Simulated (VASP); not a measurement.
# Bands of NbB₂ along high-symmetry lines, by element

NbB₂ (space group P6/mmm, No. 191); a = 3.075 Å and c = 3.272 Å. Computed with LDA in VASP (10 × 10 × 8 k-points). The size of the dots shows how much of each state lies on each element, as shares of the weight projected on atoms.

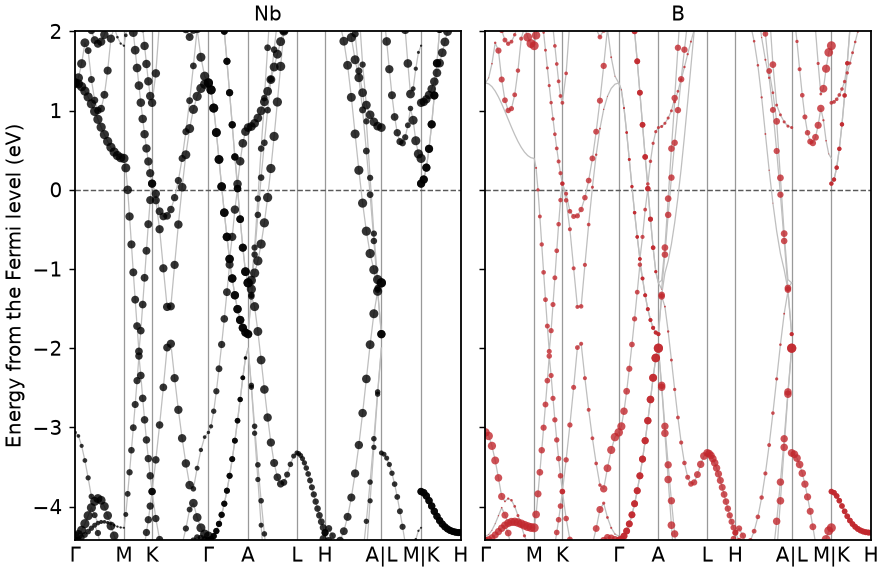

Within 0.3 eV of the Fermi level the states on these lines have 78 % of their weight on Nb and 22 % on B.

Run time: 11 s on 2 MPI ranks of Intel Xeon 6975P-C (Granite Rapids), shared host (VASP, SCF and bands, LDA, NbB2, 3 atoms, k-mesh 10×10×8, cutoff 420 eV).
